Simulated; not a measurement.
## Single-point calculation, with input and output: Ge₅₃N (charge +1) (part 1 of 2)

- system: Ge₅₃N (defect cell, 54 atoms in the cell, total charge +1)
- method: DFT PBE, scalar-relativistic, plane waves, PAW, spin-polarised

The structure derives from an entry of the Crystallography Open Database.

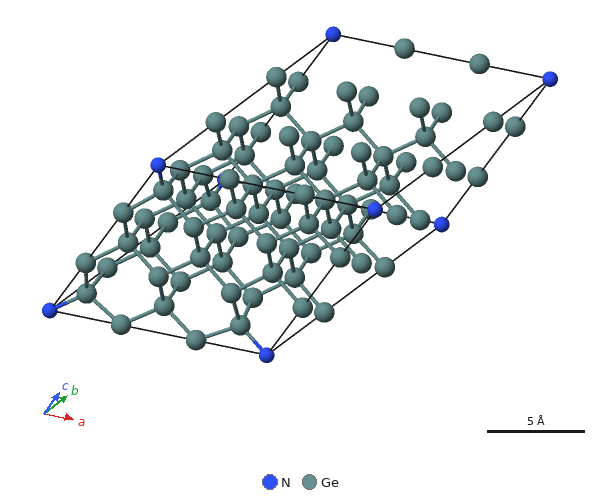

The structure (ball-and-stick view of the cell of the calculation, seen at an oblique angle).

**Input file**
```yaml
crystal:
  lattice:
    - [0.0, 8.48673, 8.48673]
    - [8.48673, 0.0, 8.48673]
    - [8.48673, 8.48673, 0.0]
  atoms:
    - { symbol: "N", position: [-0.0003990181, -0.000752881, -0.0006146757], spin: 0.2 }
    - { symbol: Ge, position: [0.0011505107, 0.0008776101, 0.3257870358] }
    - { symbol: Ge, position: [0.001334169, 0.0010631934, 0.6713282627] }
    - { symbol: Ge, position: [0.0011102871, 0.3255527739, 0.0011433378] }
    - { symbol: Ge, position: [0.0012610705, 0.3324595669, 0.3327164746] }
    - { symbol: Ge, position: [0.0010833724, 0.3251188819, 0.6717423463] }
    - { symbol: Ge, position: [0.0013354404, 0.6711226055, 0.0013062356] }
    - { symbol: Ge, position: [0.001138133, 0.6714405722, 0.3253382255] }
    - { symbol: Ge, position: [-1.30881e-05, 0.6660423986, 0.6663053436] }
    - { symbol: Ge, position: [0.3257241049, 0.0009300164, 0.0011339017] }
    - { symbol: Ge, position: [0.3327279143, 0.001010034, 0.3326878773] }
    - { symbol: Ge, position: [0.3253136869, 0.0008892409, 0.6717012852] }
    - { symbol: Ge, position: [0.3327177405, 0.3324763449, 0.0012484523] }
    - { symbol: Ge, position: [0.3327961629, 0.3325556325, 0.3328001896] }
    - { symbol: Ge, position: [0.3326425006, 0.3324189506, 0.6670262894] }
    - { symbol: Ge, position: [0.3253046458, 0.6714868491, 0.0011267912] }
    - { symbol: Ge, position: [0.3326387795, 0.6667680451, 0.3326854714] }
    - { symbol: Ge, position: [0.3323540206, 0.6667283942, 0.6669650882] }
    - { symbol: Ge, position: [0.6713925586, 0.0011087808, 0.0012912941] }
    - { symbol: Ge, position: [0.6717676426, 0.0008730379, 0.3252895322] }
    - { symbol: Ge, position: [0.6662499116, -0.000212422, 0.6662794269] }
    - { symbol: Ge, position: [0.6717348292, 0.3250978441, 0.0011185432] }
    - { symbol: Ge, position: [0.6670195764, 0.332414612, 0.3326674725] }
    - { symbol: Ge, position: [0.6669489933, 0.3321348187, 0.6669669787] }
    - { symbol: Ge, position: [0.6662362719, 0.6660679975, 3.11843e-05] }
    - { symbol: Ge, position: [0.6669750796, 0.6667418532, 0.3323574263] }
    - { symbol: Ge, position: [0.6661927418, 0.6660387318, 0.6662755145] }
    - { symbol: Ge, position: [0.0730329204, 0.0728661647, 0.0730682899], spin: 0.2 }
    - { symbol: Ge, position: [0.0837300537, 0.0834935738, 0.4168636962] }
    - { symbol: Ge, position: [0.0728440687, 0.0726230636, 0.7822625002], spin: 0.2 }
    - { symbol: Ge, position: [0.0837052714, 0.4166788204, 0.0837268399] }
    - { symbol: Ge, position: [0.0838677517, 0.4165895145, 0.4168849592] }
    - { symbol: Ge, position: [0.0824904957, 0.4162417518, 0.7513423852] }
    - { symbol: Ge, position: [0.0728415558, 0.7820856784, 0.0728334734], spin: 0.2 }
    - { symbol: Ge, position: [0.0824903318, 0.7510892281, 0.4164705457] }
    - { symbol: Ge, position: [0.0822389962, 0.7510820346, 0.7512910091] }
    - { symbol: Ge, position: [0.4169017741, 0.0835071351, 0.0836926869] }
    - { symbol: Ge, position: [0.416884539, 0.0836468205, 0.4168019038] }
    - { symbol: Ge, position: [0.4163977715, 0.0823188098, 0.7513183647] }
    - { symbol: Ge, position: [0.4168351393, 0.4166296917, 0.0838827411] }
    - { symbol: Ge, position: [0.4170194497, 0.4168127383, 0.4170376225] }
    - { symbol: Ge, position: [0.4169021561, 0.4167170193, 0.7509753372] }
    - { symbol: Ge, position: [0.4163734372, 0.7511373511, 0.0825394206] }
    - { symbol: Ge, position: [0.4169188743, 0.7507642168, 0.4169206101] }
    - { symbol: Ge, position: [0.4164250275, 0.7511920998, 0.7513983359] }
    - { symbol: Ge, position: [0.7823601921, 0.0726309066, 0.0727891196], spin: 0.2 }
    - { symbol: Ge, position: [0.7513250556, 0.0822951579, 0.4164359064] }
    - { symbol: Ge, position: [0.7512845736, 0.0820606176, 0.7512678827] }
    - { symbol: Ge, position: [0.751281165, 0.4162642799, 0.0825189281] }
    - { symbol: Ge, position: [0.7509465436, 0.4167348361, 0.4169290791] }
    - { symbol: Ge, position: [0.7513210706, 0.4162990067, 0.7514091303] }
    - { symbol: Ge, position: [0.7512801382, 0.7511121372, 0.0822366827] }
    - { symbol: Ge, position: [0.7513934765, 0.7511682143, 0.4164963541] }
    - { symbol: Ge, position: [0.7502785661, 0.7501351446, 0.7503528612] }
magnetization:
  spin_polarized: true
total_charge: 1
basis:
  ecutwfc: 420
  fft_grid_basis: typed
kpoints:
  mp_grid: { grid: [1, 1, 1] }
hamiltonian:
  xc: pbe
  pseudopotentials: { kind: paw }
scf:
  occupations: { method: gaussian, width: 0.05 }
output:
  forces: true
  stress: false
  eigenvalues: true
  bader: true
  write_density: true
  volumetric_format: npy
  populations: true
```

Run as:
```bash
dft run input.yaml --threads 8 --pin off --max-ram 16384MiB --backend cpu --events-out ev --progress --plain --runs-dir out
```

**What the program printed**
```
Engine: dft, x86_64-unknown-linux-gnu
Pseudopotentials: kind: paw
Pseudopotential: N, paw, valence charge 5, recommended cutoff 420 eV (normal), N.paw
Pseudopotential: Ge, paw, valence charge 14, recommended cutoff 420 eV (normal), Ge.paw
Functional definition: PBE
  parameter kappa = 0.804
  parameter beta = 0.06672455060314922
  exchange = pbe_x(kappa = kappa, mu = beta*pi^2/3)
  correlation = pbe_c(beta = beta)
Crystal: 54 atoms, lattice volume = 1222.506 Å³
Basis set: ecut = 420 eV, 23973 PW (Γ), exchange–correlation on 162×162×162 points (8 copies of the dense FFT grid, shifted against one another)
Bands: 449, of which v1, the nominal top of the filled ones, is band 373 counted from 1 (372 counted from 0)
Symmetry: 1 space group operations
Space group: P1 (ITA 1), of the structure as read, at distance tolerance 1.1e-4 Å
Magnetic group: BNS 1.1 (UNI 1), of the structure as read, at distance tolerance 1.1e-4 Å
k-points: 1
Non-local potential: N, projectors of the file, l = 0: 2, l = 1: 2, l = 2: 1
Non-local potential: Ge, projectors of the file, l = 0: 2, l = 1: 2, l = 2: 3, l = 3: 1
PAW form: soft (Blöchl's): semilocal exchange-correlation on the pseudo side does not see the compensation charge
PAW one-centre angular grid: N, 110 points (default); XC on 64 Gauss nodes
PAW one-centre angular grid: Ge, 590 points (default); XC on 64 Gauss nodes
Initial density: superposition of atomic densities (chi_scale 0.1, normalization cell, long waves kept (reshape's long-wave potential 0.33 eV rms))
Starting moments: Σ|m| = 1 μB on 5 of 54 sites
Initial wavefunctions: pseudopotential atomic-orbital guess
Functional: x = pbe(κ = 0.804, μ = 0.2195149727645171), c = pbe(β = 0.06672455060314922)
SCF iter   1: F=—  HF=-228010.466982 eV  |F-HF|=—  |Δ(HF+E_count)|=         —  Δρ=2.18e-2 (↑2.18e-2 ↓2.18e-2)  dr2=3.36e1  dr2_m=3.23e-1  M=0.101 μB ∫|m|=0.159 μB  β_m=0.30  ethr=3.10e-3  ⟨swp⟩=6.0  Hψ=3166  notcnv=0
preconditioner: auto → Resta (q_TF=auto, 2.513 Å⁻¹)  ε∞=2.7  [insulator: Δε(μ)=0.114 eV  Ē_g=22.520 eV  σ=0.050 eV  W_gap=0.89  n_scr=330 (ndim 8)  ℏωp=29.0 eV  f_vac=0.000  D(μ)=14.24/eV (n_scr^D=58)  ε∞_Penn≈2.7]
spin=Collinear: Resta preconditioning applied to the charge; magnetization (m = ρ↑ − ρ↓) channel mixes plain (no charge-response kernel on spin).
SCF iter   2: F=—  HF=-228007.149621 eV  |F-HF|=—  |Δ(HF+E_count)|=    3.32e0  Δρ=1.62e-2 (↑1.54e-2 ↓1.62e-2)  dr2=1.10e1  dr2_m=1.64e-1  M=0.058 μB ∫|m|=0.121 μB  β_m=0.30  ethr=3.10e-3  ⟨swp⟩=2.0  Hψ=1131  notcnv=0  defer=120
SCF iter   3: F=—  HF=-228006.044680 eV  |F-HF|=—  |Δ(HF+E_count)|=    1.10e0  Δρ=1.05e-2 (↑1.01e-2 ↓1.05e-2)  dr2=4.75e0  dr2_m=8.16e-2  M=0.065 μB ∫|m|=0.111 μB  β_m=0.30  ethr=1.47e-3  ⟨swp⟩=2.0  Hψ=1260  notcnv=0  defer=134
SCF iter   4: F=—  HF=-228005.444280 eV  |F-HF|=—  |Δ(HF+E_count)|=   6.00e-1  Δρ=2.83e-3 (↑2.83e-3 ↓2.74e-3)  dr2=3.86e-1  dr2_m=4.09e-2  M=0.081 μB ∫|m|=0.113 μB  β_m=0.30  ethr=6.36e-4  ⟨swp⟩=2.0  Hψ=998  notcnv=0  defer=134
SCF iter   5: F=—  HF=-228005.495649 eV  |F-HF|=—  |Δ(HF+E_count)|=   5.14e-2  Δρ=1.78e-3 (↑1.78e-3 ↓1.59e-3)  dr2=5.31e-2  dr2_m=2.08e-2  M=0.067 μB ∫|m|=0.093 μB  β_m=0.30  ethr=5.17e-5  ⟨swp⟩=2.0  Hψ=1262  notcnv=0  defer=134
SCF iter   6: F=—  HF=-228005.548125 eV  |F-HF|=—  |Δ(HF+E_count)|=   5.25e-2  Δρ=1.15e-3 (↑1.15e-3 ↓1.11e-3)  dr2=1.22e-2  dr2_m=1.05e-2  M=0.055 μB ∫|m|=0.078 μB  β_m=0.30  ethr=7.11e-6  ⟨swp⟩=2.0  Hψ=1511  notcnv=0  defer=134
SCF iter   7: F=—  HF=-228005.571782 eV  |F-HF|=—  |Δ(HF+E_count)|=   2.37e-2  Δρ=7.57e-4 (↑7.20e-4 ↓7.57e-4)  dr2=3.00e-3  dr2_m=5.35e-3  M=0.046 μB ∫|m|=0.065 μB  β_m=0.30  ethr=1.63e-6  ⟨swp⟩=2.0  Hψ=1512  notcnv=0  defer=134
SCF iter   8: F=—  HF=-228005.577666 eV  |F-HF|=—  |Δ(HF+E_count)|=   5.88e-3  Δρ=5.08e-4 (↑5.08e-4 ↓4.91e-4)  dr2=2.25e-4  dr2_m=2.75e-3  M=0.040 μB ∫|m|=0.056 μB  β_m=0.30  ethr=4.02e-7  ⟨swp⟩=2.0  Hψ=1512  notcnv=0  defer=134
Mixer restart at iter 8: flushing history
spin-set hold released at iteration 8 (site moments contracting): the magnetisation degrees of freedom join the quasi-Newton model from the next iteration; the mixer history was flushed
SCF iter   9: F=—  HF=-228005.578040 eV  |F-HF|=—  |Δ(HF+E_count)|=   3.74e-4  Δρ=3.63e-4 (↑3.63e-4 ↓3.56e-4)  dr2=9.81e-5  dr2_m=1.42e-3  M=0.035 μB ∫|m|=0.048 μB  β_m=0.65  ethr=3.02e-8  ⟨swp⟩=2.0  Hψ=1247  notcnv=0  defer=134
SCF iter  10: F=—  HF=-228005.579278 eV  |F-HF|=—  |Δ(HF+E_count)|=   1.24e-3  Δρ=4.91e-5 (↑3.16e-5 ↓4.91e-5)  dr2=2.38e-5  dr2_m=1.65e-5  M=0.016 μB ∫|m|=0.021 μB  β_m=0.67  ethr=1.31e-8  ⟨swp⟩=3.0  Hψ=1673  notcnv=0  defer=134
SCF iter  11: F=—  HF=-228005.579232 eV  |F-HF|=—  |Δ(HF+E_count)|=   4.63e-5  Δρ=3.38e-5 (↑3.38e-5 ↓1.60e-5)  dr2=9.35e-6  dr2_m=6.48e-6  M=0.012 μB ∫|m|=0.015 μB  β_m=0.81  ethr=3.20e-9  ⟨swp⟩=2.0  Hψ=1512  notcnv=0  defer=134
SCF iter  12: F=—  HF=-228005.579245 eV  |F-HF|=—  |Δ(HF+E_count)|=   1.28e-5  Δρ=2.67e-5 (↑7.62e-6 ↓2.67e-5)  dr2=1.91e-5  dr2_m=1.50e-6  M=0.007 μB ∫|m|=0.009 μB  β_m=0.81  ethr=1.25e-9  ⟨swp⟩=2.5  Hψ=1605  notcnv=0  defer=134
SCF iter  13: F=—  HF=-228005.579244 eV  |F-HF|=—  |Δ(HF+E_count)|=   6.93e-7  Δρ=8.18e-6 (↑4.85e-6 ↓8.18e-6)  dr2=2.16e-6  dr2_m=3.52e-7  M=0.004 μB ∫|m|=0.005 μB  β_m=0.75  ethr=1.25e-9  ⟨swp⟩=2.0  Hψ=1512  notcnv=0  defer=134
SCF iter  14: F=—  HF=-228005.579244 eV  |F-HF|=—  |Δ(HF+E_count)|=   1.31e-7  Δρ=2.86e-6 (↑2.42e-6 ↓2.86e-6)  dr2=7.87e-8  dr2_m=7.28e-8  M=0.003 μB ∫|m|=0.003 μB  β_m=0.76  ethr=1.34e-11  ⟨swp⟩=10.0  Hψ=4719  notcnv=0
SCF iter  15: F=—  HF=-228005.579245 eV  |F-HF|=—  |Δ(HF+E_count)|=   1.28e-7  Δρ=1.23e-6 (↑1.05e-6 ↓1.23e-6)  dr2=4.62e-9  dr2_m=1.40e-8  M=0.002 μB ∫|m|=0.002 μB  β_m=0.88  ethr=1.06e-11  ⟨swp⟩=3.5  Hψ=2136  notcnv=0
SCF iter  16: F=—  HF=-228005.579245 eV  |F-HF|=—  |Δ(HF+E_count)|=   3.78e-8  Δρ=5.64e-7 (↑5.64e-7 ↓5.52e-7)  dr2=3.17e-9  dr2_m=3.24e-9  M=0.001 μB ∫|m|=0.001 μB  β_m=0.94  ethr=1.00e-12  ⟨swp⟩=3.0  Hψ=1868  notcnv=0
SCF iter  17: F=-228005.579245 eV  HF=-228005.579245 eV  |F-HF|=2.39e-9  |Δ(HF+E_count)|=   1.22e-8  Δρ=2.28e-7 (↑2.28e-7 ↓2.18e-7)  dr2=2.65e-9  dr2_m=4.01e-10  M=0.000 μB ∫|m|=0.000 μB  ethr=1.00e-12  ⟨swp⟩=3.0  Hψ=1865  notcnv=0
SCF 1 converged in 17 iterations: F = -228005.579245 eV  dr2 = 2.65e-9
  greatest PAW one-centre occupation: 0.998 electrons in one spin orbital (limit 2), on the Ge atom at site 45 (counted from 0), in its partial waves of l = 2
```

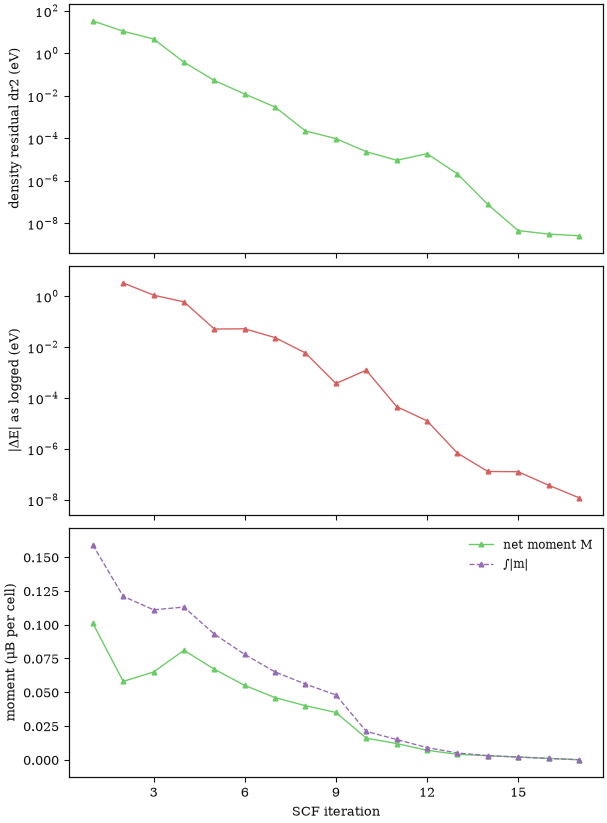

Convergence of the self-consistent field: density residual dr2, size of the energy change and magnetic moment against the SCF iteration. The residual comes down, with one marked jump up, by a factor of about 2, at step 12. The net moment goes from 0.1 to 0.0 μB per cell, and ∫|m| falls to zero.

```
WARN: the starting moments were not kept: the SCF closed with an absolute magnetisation of 3.1e-4 μB, where they sum to 1 μB in size (5 sites). That is at most 0.1 of that sum. Measured as dr2_m measures the in/out step, that magnetisation stands 8.1e-10 eV from none, at or under the dr2_threshold of 1.0e-7 eV: it is no larger than a step whose dr2_m would equal this threshold. The system may hold no moment; this SCF shows only that its start led to no more than that. To try another start: raise the starting moments (crystal.atoms[].spin, magnetization.per_species, magnetization.initial_magnetization, or on a non-collinear deck that types none of these the spinor_matrix: blocks that start its atoms; where the total moment is fixed, keep their sum and leave initial_magnetization as it is; typed ones take the place of any that the run laid by itself, positive ones on a crystal's lanthanoids without a Hubbard term where scf.initial_density.shell_occupations: [] is typed) or, if the notice of its spin-set hold's release reads "site moments contracting" or "site moments show no strong build", lengthen the hold (scf.mixing.spin_hold: { on: { confirm: 4 } }). Each may lead to a state that holds a moment. A second SCF, from the converged charge density, with the starting moments and any scf.initial_density.shell_occupations laid on it anew, would have followed, and was not run: the deck does not ask for one (magnetization.retry_lost_moments is false, the default). To let it run, set magnetization.retry_lost_moments: true and run the deck again, where that key's refused combinations let it; where memory then withholds it, that run's warning says so.
SCF converged after 17 iterations
Magnetization: 0.0003 μB (373.0001 up, 372.9999 down)
Absolute magnetization: 0.0003 μB (∫|ρ↑−ρ↓|, with the PAW one-centre terms)
Spin contamination: 0.0000 ħ² per cell (⟨S²⟩ above its minimum at these occupations)
Per-site moments (μB) at R_I (Å): [(7.648406137976965e-6, 0.8777227313665624), (2.015527525540965e-6, 1.0102714912470825), (1.9446762461927493e-6, 1.0108180696352584), (2.0733215065890403e-6, 1.0103240651565029), (2.2843904592895132e-6, 1.0064195053360032), (4.159714135952068e-6, 1.0101996370514874), (1.995137094876233e-6, 1.0109586323661264), (4.154612524310276e-6, 1.0101266037960017), (1.8675176643350384e-6, 1.0094333928427726), (1.9971204750631113e-6, 1.0102860416441175), (2.2653946166083707e-6, 1.0065379375927181), (4.119760065709853e-6, 1.009929883805627), (2.2779160490731844e-6, 1.006433265410974), (3.265358475251007e-6, 1.0062183412616075), (2.8035384047162687e-6, 1.010581764145665), (4.142786790171062e-6, 1.0100561666280854), (2.79787805942124e-6, 1.010446318060853), (2.731737640126062e-6, 1.0106661633969363), (1.9213227262080675e-6, 1.0108860932054937), (4.117608824500987e-6, 1.0099740671884139), (1.8200610839831544e-6, 1.0092073536788637), (4.144144539261012e-6, 1.0099911807486832), (2.8060594768654293e-6, 1.0106277012719398), (2.7336654490644335e-6, 1.0107743461302898), (1.8536169382034634e-6, 1.0093117020849194), (2.731696978456773e-6, 1.0106483408934757), (4.057028855245388e-6, 1.0096642114639096), (4.4658609452991625e-7, 0.8922836910883433), (6.736456384186697e-7, 1.0064195053360032), (2.145990590323569e-8, 0.8777227313665624), (6.838400399495642e-7, 1.0065164659249912), (9.95587932754791e-7, 1.006298160776327), (3.3847646107183923e-6, 1.009809866121035), (2.5617145436671617e-8, 0.8778806565254743), (3.4040309900672967e-6, 1.0099478267982764), (4.02941128594528e-6, 1.0108180696352584), (6.748683817784121e-7, 1.006433265410974), (9.840900514054713e-7, 1.0062183412616075), (3.415979863545476e-6, 1.0100175327719136), (9.97873767660661e-7, 1.0062539104876904), (2.402624534427919e-6, 1.010446318060853), (3.306529712503493e-6, 1.0106661633969363), (3.4100704142438707e-6, 1.010061589383491), (3.3271230080227156e-6, 1.0108006417106508), (2.671281873339863e-6, 1.0097770390904077), (2.9636941023892963e-8, 0.878203114549902), (3.411740513466774e-6, 1.0099839487479496), (4.053434692506661e-6, 1.010920499965777), (3.3857002619530904e-6, 1.0098224619004186), (3.301578521827153e-6, 1.0106483408934757), (2.664044238946326e-6, 1.0096642114639096), (4.03569507946101e-6, 1.0108860932054937), (2.6734080999384684e-6, 1.0098265139592397), (4.8593881814122025e-6, 1.0092073536788637)]
Free energy (F): -228005.579245 eV
Harris-Foulkes:  -228005.579245 eV  (|F-HF|=2.39e-9)
Internal energy: -228005.538780 eV  (E = F + TS)
E sigma→0 (E₀):  -228005.559013 eV
Entropy (-TS):   -0.040464 eV (-0.749 meV/atom)
Fermi energy:    8.482764 eV
```

Timing: the run behind this (54 atoms in its input) took 2 min of wall time on 8 threads of Intel Xeon Platinum 8488C (Sapphire Rapids), with a peak memory of 3.2 GiB. The host was shared with other jobs. The program was a development build.
